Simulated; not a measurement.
# CH9N3OTi: single points with varied inputs

How do the results and run time of CH9N3OTi respond when the settings are drawn wide?

Program: an electronic-structure code, Gaussian basis. Level of theory: the settings change from run to run. These are calculated values, not measurements.

**1. The relaxed structure**

An earlier PBE0-D4 in a triple-zeta def2 set relaxation fixed the geometry.

SMILES `C[O][Ti]([NH2])([NH2])[NH2]`, 15 atoms, charge 0, spin multiplicity 1.

Atoms are counted from 1 here; the program's logs count them from 0.

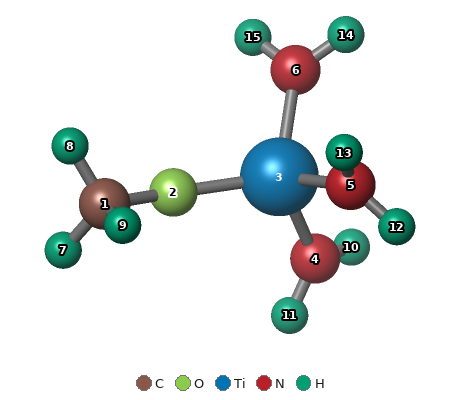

The structure; carbon brown, oxygen green, titanium blue, nitrogen red, hydrogen teal; atoms are numbered from 1 in the order of the file.

Coordinates:

```xyz
15
charge 0, multiplicity 1
C    -0.4408   -1.6166    1.9435
O    -0.3210   -1.0026    0.7069
Ti    0.0630    0.2748   -0.4755
N     1.2240   -0.3885   -1.8150
N     0.9526    1.7511    0.3068
N    -1.5198    0.9537   -1.2657
H    -0.1363   -2.6671    1.8772
H    -1.4800   -1.5835    2.2902
H     0.1889   -1.1224    2.6925
H     1.1333   -0.1852   -2.7998
H     1.8589   -1.1633   -1.6814
H     1.8738    2.0683    0.0448
H     0.6180    2.2712    1.1061
H    -1.6623    1.9260   -1.4959
H    -2.3741    0.4332   -1.4052
```

**2. B97/def2-TZVPD**

This run has high accuracy.

File in.yaml:

```yaml
crystal:
  periodic: [false, false, false]
  atoms:
    - {symbol: C, position_ang: [-0.440751, -1.616568, 1.943546]}
    - {symbol: O, position_ang: [-0.321042, -1.002605, 0.706860]}
    - {symbol: Ti, position_ang: [0.063042, 0.274760, -0.475531]}
    - {symbol: N, position_ang: [1.224032, -0.388468, -1.814982]}
    - {symbol: N, position_ang: [0.952648, 1.751121, 0.306774]}
    - {symbol: N, position_ang: [-1.519824, 0.953740, -1.265662]}
    - {symbol: H, position_ang: [-0.136312, -2.667140, 1.877237]}
    - {symbol: H, position_ang: [-1.480008, -1.583476, 2.290171]}
    - {symbol: H, position_ang: [0.188921, -1.122429, 2.692512]}
    - {symbol: H, position_ang: [1.133304, -0.185187, -2.799802]}
    - {symbol: H, position_ang: [1.858853, -1.163271, -1.681428]}
    - {symbol: H, position_ang: [1.873824, 2.068325, 0.044771]}
    - {symbol: H, position_ang: [0.618011, 2.271222, 1.106074]}
    - {symbol: H, position_ang: [-1.662338, 1.926037, -1.495891]}
    - {symbol: H, position_ang: [-2.374061, 0.433239, -1.405248]}
basis:
  gaussian: {orbitals: def2-TZVPD}
hamiltonian: {xc: {name: B97}}
accuracy: high
```

The run is started by

```console
$ dft run in.yaml --threads 2 --pin off --events-out ev --progress --plain --max-ram 22528MiB --backend cuda --devices 0, --max-vram 18GiB
```

Standard output:

```text
Functional definition: B97
  name "B97"
  cite "Becke, J. Chem. Phys. 107, 8554 (1997) doi:10.1063/1.475007"
  parameter cx = 0.1943
  parameter cx0 = 0.8094
  parameter cx1 = 0.5073
  parameter cx2 = 0.7481
  parameter css0 = 0.1737
  parameter css1 = 2.3487
  parameter css2 = -2.4868
  parameter cos0 = 0.9454
  parameter cos1 = 0.7471
  parameter cos2 = -4.5961
  exchange = spin_sum(e_x_unif_s*poly(b97_u_x, cx0, cx1, cx2)) + cx*exact_x
  correlation = spin_sum(e_c_pw_same_spin*poly(b97_u_same, css0, css1, css2))
      + integral(e_c_pw_opposite_spin*poly(b97_u_opposite, cos0, cos1, cos2))
5422 factors; integrals over basis functions are off by at most 3.9e-8 eV
mean field evaluation 1: about -30790.1699 eV, gradient 1.2e2 eV
mean field evaluation 2: about -30500.0274 eV, gradient 4.7e2 eV
mean field evaluation 4: about -30812.8486 eV, gradient 5.4e1 eV
mean field evaluation 8: about -30818.0572 eV, gradient 1.1e0 eV
mean field evaluation 16: about -30818.1776 eV, gradient 8.5e-4 eV
mean field -30818.17759630 eV, -1132.5471373530 hartree, gradient 6.7e-8 eV, S^2 0.000000; 0 other end points of the search recorded, 0 dependent functions left out
reference -30818.17760207 eV, -1132.5471375650 hartree; 33, 33 occupied and 284, 284 virtual orbitals, 5422 factors
Total energy: -30818.17760207 eV, -1132.5471375650 hartree
```

Wall time 19 s (1 × H100 (card shared with other runs) with 2 threads of AMD EPYC 7R13, shared host); peak host memory 1.7 GiB.

**3. MP2/ANO-RCC-VTZP**

This run has unrestricted orbitals, atoms shaken by 0.08 Å, correlated electrons set to outside_noble_gas.

File in.yaml:

```yaml
crystal:
  periodic: [false, false, false]
  atoms:
    - {symbol: C, position_ang: [-0.476733, -1.618503, 1.970276]}
    - {symbol: O, position_ang: [-0.186548, -0.928058, 0.630300]}
    - {symbol: Ti, position_ang: [0.100349, 0.341540, -0.388739]}
    - {symbol: N, position_ang: [1.272307, -0.524779, -1.853812]}
    - {symbol: N, position_ang: [0.999552, 1.766863, 0.407699]}
    - {symbol: N, position_ang: [-1.414516, 0.912559, -1.238737]}
    - {symbol: H, position_ang: [-0.254415, -2.634106, 1.871202]}
    - {symbol: H, position_ang: [-1.516502, -1.696375, 2.208961]}
    - {symbol: H, position_ang: [0.296202, -1.022596, 2.629692]}
    - {symbol: H, position_ang: [1.122388, -0.224683, -2.939192]}
    - {symbol: H, position_ang: [1.745704, -1.111080, -1.835512]}
    - {symbol: H, position_ang: [1.998501, 1.979405, 0.115331]}
    - {symbol: H, position_ang: [0.643178, 2.247456, 1.079201]}
    - {symbol: H, position_ang: [-1.630549, 1.830797, -1.538791]}
    - {symbol: H, position_ang: [-2.428783, 0.383726, -1.400418]}
basis:
  gaussian: {orbitals: ANO-RCC-VTZP}
magnetization: {spin_polarized: true, initial_magnetization: 0}
hamiltonian: {xc: {name: HF}}
correlation: {method: mp2, electrons: outside_noble_gas}
output: {forces: true}
```

The command is unchanged.

Standard output, shortened:

```text
Functional definition: HF
  name "HF"
  cite "Fock, Z. Phys. 61, 126 (1930) doi:10.1007/BF01340294"
  parent pbe
[...]
2047 factors; integrals over basis functions are off by at most 1.2e-3 eV
[...]
mean field -30865.92068166 eV, -1134.3016633784 hartree, gradient 1.6e-6 eV, S^2 0.000000; 0 other end points of the search recorded, 0 dependent functions left out
14 core orbitals not correlated: weight in the atoms' cores, before any rotation towards them, 0.981 or more for the frozen orbitals, at most 0.013 for the correlated occupied ones
reference -30865.92068166 eV, -1134.3016633784 hartree; 19, 19 occupied and 302, 302 virtual orbitals, 2047 factors
second order -34.03341548 eV of doubles, -0.00000000 eV of singles
[...]
Total energy: -30899.95409713 eV, -1135.5523683285 hartree
Relativity: scalar
[...]
Atom 5 at    -1.414516     0.912559    -1.238737 Å, force    -5.695993    -1.882265    -1.070438 eV/Å
Atom 6 at    -0.254415    -2.634106     1.871202 Å, force     1.301694    -1.480699    -0.363585 eV/Å
Atom 7 at    -1.516502    -1.696375     2.208961 Å, force    -0.688729     1.364647     0.215353 eV/Å
Atom 8 at     0.296202    -1.022596     2.629692 Å, force    -2.256950    -1.618062    -0.671426 eV/Å
Atom 9 at     1.122388    -0.224683    -2.939192 Å, force     0.435780    -0.918461     3.849071 eV/Å
Atom 10 at     1.745704    -1.111080    -1.835512 Å, force    17.774933   -22.154814     0.933766 eV/Å
Atom 11 at     1.998501     1.979405     0.115331 Å, force    -2.028743    -0.100587     0.892195 eV/Å
Atom 12 at     0.643178     2.247456     1.079201 Å, force    -2.225327     4.236780     5.457362 eV/Å
Atom 13 at    -1.630549     1.830797    -1.538791 Å, force     0.071147     1.238915    -0.313400 eV/Å
Atom 14 at    -2.428783     0.383726    -1.400418 Å, force     3.732326     1.512389     0.682484 eV/Å
Dipole moment:    -0.365903    -0.074996     0.539720 e Å
```

It took 29 s on 1 × H100 (card shared with other runs) with 2 threads of AMD EPYC 7R13, shared host; peak host memory 2 GiB.

Largest force 30.991 eV/Å, dipole 3.15 D, ⟨S²⟩ 0.000.

**4. PBE0-DH/pcseg-2**

Set apart from the defaults: multiplicity 3, atoms shaken by 0.15 Å.

File in.yaml:

```yaml
crystal:
  periodic: [false, false, false]
  atoms:
    - {symbol: C, position_ang: [-0.475769, -1.887875, 2.008913]}
    - {symbol: O, position_ang: [-0.223539, -1.121935, 0.815171]}
    - {symbol: Ti, position_ang: [0.055020, 0.325721, -0.585855]}
    - {symbol: N, position_ang: [1.041593, -0.237740, -1.852059]}
    - {symbol: N, position_ang: [0.779935, 1.796671, 0.199715]}
    - {symbol: N, position_ang: [-1.695400, 0.483035, -1.122492]}
    - {symbol: H, position_ang: [0.100723, -2.769420, 1.848263]}
    - {symbol: H, position_ang: [-1.647094, -1.686786, 1.986839]}
    - {symbol: H, position_ang: [0.240233, -1.054925, 2.705193]}
    - {symbol: H, position_ang: [1.507850, -0.503453, -2.770691]}
    - {symbol: H, position_ang: [1.827303, -1.204084, -1.663635]}
    - {symbol: H, position_ang: [2.007948, 1.985280, 0.141835]}
    - {symbol: H, position_ang: [0.574754, 2.154002, 1.243290]}
    - {symbol: H, position_ang: [-1.891089, 1.894801, -1.398826]}
    - {symbol: H, position_ang: [-2.529469, 0.208217, -1.353584]}
basis:
  gaussian: {orbitals: pcseg-2}
magnetization: {spin_polarized: true, initial_magnetization: 2}
hamiltonian: {xc: {name: PBE0-DH}}
```

Same command.

Standard output, shortened:

```text
Functional definition: PBE0-DH
  name "PBE0-DH"
  cite "Brémond & Adamo, J. Chem. Phys. 135, 024106 (2011) doi:10.1063/1.3604569"
  cite "Perdew, Burke & Ernzerhof, Phys. Rev. Lett. 77, 3865 (1996) doi:10.1103/PhysRevLett.77.3865"
[...]
2069 factors; integrals over basis functions are off by at most 1.2e-3 eV
[...]
mean field -30790.49648466 eV, -1131.5298752631 hartree, gradient 2.4e-6 eV, S^2 2.022499; 8 other end points of the search recorded, 0 dependent functions left out
10 core orbitals not correlated: weight in the atoms' cores, before any rotation towards them, 1.000 or more for the frozen orbitals, at most 0.000 for the correlated occupied ones
reference -30790.49651974 eV, -1131.5298765522 hartree; 24, 22 occupied and 298, 300 virtual orbitals, 2069 factors
second order -50.09569057 eV of doubles, -0.00000000 eV of singles
Total energy: -30796.75848106 eV, -1131.7599993863 hartree
```

It took 40 s on 1 × H100 (card shared with other runs) with 2 threads of AMD EPYC 7R13, shared host; peak host memory 1.6 GiB.

⟨S²⟩ 2.022.

**5. r2SCANh/def2-SVPD**

This run has multiplicity 3, D3(BJ) dispersion.

File in.yaml:

```yaml
crystal:
  periodic: [false, false, false]
  atoms:
    - {symbol: C, position_ang: [-0.440751, -1.616568, 1.943546]}
    - {symbol: O, position_ang: [-0.321042, -1.002605, 0.706860]}
    - {symbol: Ti, position_ang: [0.063042, 0.274760, -0.475531]}
    - {symbol: N, position_ang: [1.224032, -0.388468, -1.814982]}
    - {symbol: N, position_ang: [0.952648, 1.751121, 0.306774]}
    - {symbol: N, position_ang: [-1.519824, 0.953740, -1.265662]}
    - {symbol: H, position_ang: [-0.136312, -2.667140, 1.877237]}
    - {symbol: H, position_ang: [-1.480008, -1.583476, 2.290171]}
    - {symbol: H, position_ang: [0.188921, -1.122429, 2.692512]}
    - {symbol: H, position_ang: [1.133304, -0.185187, -2.799802]}
    - {symbol: H, position_ang: [1.858853, -1.163271, -1.681428]}
    - {symbol: H, position_ang: [1.873824, 2.068325, 0.044771]}
    - {symbol: H, position_ang: [0.618011, 2.271222, 1.106074]}
    - {symbol: H, position_ang: [-1.662338, 1.926037, -1.495891]}
    - {symbol: H, position_ang: [-2.374061, 0.433239, -1.405248]}
basis:
  gaussian: {orbitals: def2-SVPD}
magnetization: {spin_polarized: true, initial_magnetization: 2}
hamiltonian: {xc: {name: r2SCANh}, dispersion: d3bj}
```

The run is started by

```console
$ dft run in.yaml --threads 2 --pin off --events-out ev --progress --plain --max-ram 22528MiB --backend cpu
```

Standard output, shortened:

```text
Warning: the engine holds no damping parameters fitted to this dispersion correction and functional, so the run takes those fitted to r2scanh beside the three-body term, which d3bj leaves out (hamiltonian.dispersion, under Limitations)
Functional definition: r2SCANh
  name "r2SCANh"
  cite "Bursch, Neugebauer, Ehlert & Grimme, J. Chem. Phys. 156, 134105 (2022) doi:10.1063/5.0086040"
  cite "Furness, Kaplan, Ning, Perdew & Sun, J. Phys. Chem. Lett. 11, 8208 (2020) doi:10.1021/acs.jpclett.0c02405"
  cite "Furness, Kaplan, Ning, Perdew & Sun, J. Phys. Chem. Lett. 11, 9248 (2020) doi:10.1021/acs.jpclett.0c03077"
  parent r2scan
[...]
1865 factors; their error is unknown
[...]
mean field -30802.40900780 eV, -1131.9676524138 hartree, gradient 1.1e-5 eV, S^2 2.013252; 10 other end points of the search recorded, 0 dependent functions left out
reference -30802.40903768 eV, -1131.9676535121 hartree; 34, 32 occupied and 175, 177 virtual orbitals, 1865 factors
Total energy: -30802.50813947 eV, -1131.9712954354 hartree
```

Wall time 2.3 min (2 threads of AMD EPYC 7R13, shared host); peak memory 1.5 GiB.

⟨S²⟩ 2.013.

**6. r2SCAN0/def2-TZVP**

in.yaml: that of step 5 with these lines changed.

```diff
@@ -19,4 +19,4 @@
 basis:
-  gaussian: {orbitals: def2-SVPD}
-magnetization: {spin_polarized: true, initial_magnetization: 2}
-hamiltonian: {xc: {name: r2SCANh}, dispersion: d3bj}
+  gaussian: {orbitals: def2-TZVP}
+hamiltonian: {xc: {name: r2SCAN0}}
+output: {forces: true}
```

Launched as before.

Standard output, shortened:

```text
Functional definition: r2SCAN0
  name "r2SCAN0"
  cite "Bursch, Neugebauer, Ehlert & Grimme, J. Chem. Phys. 156, 134105 (2022) doi:10.1063/5.0086040"
  cite "Furness, Kaplan, Ning, Perdew & Sun, J. Phys. Chem. Lett. 11, 8208 (2020) doi:10.1021/acs.jpclett.0c02405"
  cite "Furness, Kaplan, Ning, Perdew & Sun, J. Phys. Chem. Lett. 11, 9248 (2020) doi:10.1021/acs.jpclett.0c03077"
  parent r2scan
[...]
1658 factors; their error is unknown
[...]
mean field -30816.27110321 eV, -1132.4770750241 hartree, gradient 2.5e-5 eV, S^2 0.000000; 0 other end points of the search recorded, 0 dependent functions left out
[...]
reference -30816.27111667 eV, -1132.4770755190 hartree; 33, 33 occupied and 221, 221 virtual orbitals, 1658 factors
Total energy: -30816.27111667 eV, -1132.4770755190 hartree
Atom 0 at    -0.440751    -1.616568     1.943546 Å, force    -0.015008    -0.054756     0.100348 eV/Å
[...]
Atom 5 at    -1.519824     0.953740    -1.265662 Å, force    -0.111729     0.049422    -0.028234 eV/Å
Atom 6 at    -0.136312    -2.667140     1.877237 Å, force    -0.042567     0.158984    -0.001734 eV/Å
Atom 7 at    -1.480008    -1.583476     2.290171 Å, force     0.152788     0.000511    -0.061188 eV/Å
Atom 8 at     0.188921    -1.122429     2.692512 Å, force    -0.088016    -0.065644    -0.118356 eV/Å
Atom 9 at     1.133304    -0.185187    -2.799802 Å, force     0.018676    -0.043114     0.178716 eV/Å
Atom 10 at     1.858853    -1.163271    -1.681428 Å, force    -0.115736     0.139759    -0.029951 eV/Å
Atom 11 at     1.873824     2.068325     0.044771 Å, force    -0.166478    -0.056236     0.054215 eV/Å
Atom 12 at     0.618011     2.271222     1.106074 Å, force     0.064377    -0.088894    -0.146407 eV/Å
Atom 13 at    -1.662338     1.926037    -1.495891 Å, force     0.019288    -0.178233     0.041845 eV/Å
Atom 14 at    -2.374061     0.433239    -1.405248 Å, force     0.153542     0.099520     0.022411 eV/Å
Dipole moment:    -0.004052     0.007947     0.119050 e Å
```

It took 13 s on 2 threads of AMD EPYC 7R13, shared host; peak memory 0.92 GiB.

Largest force 0.185 eV/Å, dipole 0.57 D.

**7. rPW86-PBE/cc-pVDZ**

Options: atoms shaken by 0.15 Å, rVV10 dispersion.

File in.yaml:

```yaml
crystal:
  periodic: [false, false, false]
  atoms:
    - {symbol: C, position_ang: [-0.146119, -1.650920, 2.102056]}
    - {symbol: O, position_ang: [-0.125568, -0.941455, 0.719165]}
    - {symbol: Ti, position_ang: [-0.152121, 0.262106, -0.501336]}
    - {symbol: N, position_ang: [1.182770, -0.308833, -2.011164]}
    - {symbol: N, position_ang: [1.163435, 1.461492, 0.641688]}
    - {symbol: N, position_ang: [-1.587931, 0.918305, -1.167693]}
    - {symbol: H, position_ang: [-0.148064, -2.839869, 1.700738]}
    - {symbol: H, position_ang: [-1.264945, -1.409861, 2.336375]}
    - {symbol: H, position_ang: [0.265834, -1.213865, 2.735063]}
    - {symbol: H, position_ang: [1.132201, -0.246743, -2.883361]}
    - {symbol: H, position_ang: [1.793978, -0.970211, -1.950646]}
    - {symbol: H, position_ang: [2.124283, 2.080727, 0.055142]}
    - {symbol: H, position_ang: [0.694399, 2.237890, 0.963711]}
    - {symbol: H, position_ang: [-1.569940, 1.943123, -1.705697]}
    - {symbol: H, position_ang: [-2.426234, 0.314458, -1.715561]}
basis:
  gaussian: {orbitals: cc-pVDZ}
hamiltonian: {xc: {name: rPW86-PBE}, dispersion: rvv10}
output: {forces: true}
```

The command is unchanged.

Standard output, shortened:

```text
Functional definition: rPW86-PBE+rVV10
  name "rPW86-PBE+rVV10"
  cite "Murray, Lee & Langreth, J. Chem. Theory Comput. 5, 2754 (2009) doi:10.1021/ct900365q"
  cite "Perdew, Burke & Ernzerhof, Phys. Rev. Lett. 77, 3865 (1996) doi:10.1103/PhysRevLett.77.3865"
  cite "Vydrov & Van Voorhis, J. Chem. Phys. 133, 244103 (2010) doi:10.1063/1.3521275"
  cite "Sabatini, Gorni & de Gironcoli, Phys. Rev. B 87, 041108(R) (2013) doi:10.1103/PhysRevB.87.041108"
  parent "pbe"
[...]
1896 factors; their error is unknown
[...]
mean field -30838.58945304 eV, -1133.2972592525 hartree, gradient 1.8e-5 eV, S^2 0.000000; 0 other end points of the search recorded, 0 dependent functions left out
[...]
reference -30838.58965746 eV, -1133.2972667648 hartree; 33, 33 occupied and 125, 125 virtual orbitals, 1896 factors
Total energy: -30838.58965746 eV, -1133.2972667648 hartree
[...]
Atom 5 at    -1.587931     0.918305    -1.167693 Å, force    -7.677983     3.107136    -5.735149 eV/Å
Atom 6 at    -0.148064    -2.839869     1.700738 Å, force     0.708917     3.013981     2.002088 eV/Å
Atom 7 at    -1.264945    -1.409861     2.336375 Å, force     1.228130    -0.896796     0.075340 eV/Å
Atom 8 at     0.265834    -1.213865     2.735063 Å, force     8.772591     7.026283    10.708674 eV/Å
Atom 9 at     1.132201    -0.246743    -2.883361 Å, force    -1.454066     1.672347   -10.547214 eV/Å
Atom 10 at     1.793978    -0.970211    -1.950646 Å, force     5.425102    -5.893445     1.808808 eV/Å
Atom 11 at     2.124283     2.080727     0.055142 Å, force    -3.495766    -2.401797     1.746110 eV/Å
Atom 12 at     0.694399     2.237890     0.963711 Å, force    -1.931386     3.038423     1.593147 eV/Å
Atom 13 at    -1.569940     1.943123    -1.705697 Å, force    -0.072370    -2.930914     1.588606 eV/Å
Atom 14 at    -2.426234     0.314458    -1.715561 Å, force     2.366475     1.982085     1.835573 eV/Å
Dipole moment:    -0.581432    -0.117336    -0.102966 e Å
```

Wall time 12 s (2 threads of AMD EPYC 7R13, shared host); peak memory 0.39 GiB.

Largest force 20.633 eV/Å, dipole 2.89 D.

**8. r2SCAN50/x2c-TZVPPall**

Set apart from the defaults: density fitting with def2-universal-jkfit, D3(BJ) with three-body dispersion.

File in.yaml:

```yaml
crystal:
  periodic: [false, false, false]
  atoms:
    - {symbol: C, position_ang: [-0.440751, -1.616568, 1.943546]}
    - {symbol: O, position_ang: [-0.321042, -1.002605, 0.706860]}
    - {symbol: Ti, position_ang: [0.063042, 0.274760, -0.475531]}
    - {symbol: N, position_ang: [1.224032, -0.388468, -1.814982]}
    - {symbol: N, position_ang: [0.952648, 1.751121, 0.306774]}
    - {symbol: N, position_ang: [-1.519824, 0.953740, -1.265662]}
    - {symbol: H, position_ang: [-0.136312, -2.667140, 1.877237]}
    - {symbol: H, position_ang: [-1.480008, -1.583476, 2.290171]}
    - {symbol: H, position_ang: [0.188921, -1.122429, 2.692512]}
    - {symbol: H, position_ang: [1.133304, -0.185187, -2.799802]}
    - {symbol: H, position_ang: [1.858853, -1.163271, -1.681428]}
    - {symbol: H, position_ang: [1.873824, 2.068325, 0.044771]}
    - {symbol: H, position_ang: [0.618011, 2.271222, 1.106074]}
    - {symbol: H, position_ang: [-1.662338, 1.926037, -1.495891]}
    - {symbol: H, position_ang: [-2.374061, 0.433239, -1.405248]}
basis:
  gaussian: {orbitals: x2c-TZVPPall, fitting: {mean_field: def2-universal-jkfit}}
hamiltonian: {xc: {name: r2SCAN50}, dispersion: d3bjatm}
```

The run is started by

```console
$ dft run in.yaml --threads 2 --pin off --events-out ev --progress --plain --max-ram 22528MiB --backend cuda --devices 0, --max-vram 18GiB
```

Standard output, shortened:

```text
Functional definition: r2SCAN50
  name "r2SCAN50"
  cite "Bursch, Neugebauer, Ehlert & Grimme, J. Chem. Phys. 156, 134105 (2022) doi:10.1063/5.0086040"
  cite "Furness, Kaplan, Ning, Perdew & Sun, J. Phys. Chem. Lett. 11, 8208 (2020) doi:10.1021/acs.jpclett.0c02405"
  cite "Furness, Kaplan, Ning, Perdew & Sun, J. Phys. Chem. Lett. 11, 9248 (2020) doi:10.1021/acs.jpclett.0c03077"
  parent r2scan
[...]
809 factors; integrals over basis functions are off by at most 9.5e-1 eV
[...]
mean field -30937.28432261 eV, -1136.9242288114 hartree, gradient 1.3e-5 eV, S^2 0.000000; 0 other end points of the search recorded, 0 dependent functions left out
reference -30937.28433288 eV, -1136.9242291888 hartree; 33, 33 occupied and 312, 312 virtual orbitals, 809 factors
Total energy: -30937.40424286 eV, -1136.9286357993 hartree
Relativity: scalar
```

Wall time 5 s (1 × H100 (card shared with other runs) with 2 threads of AMD EPYC 7R13, shared host); peak host memory 0.88 GiB.

(Part 1 of 2 ends here.)
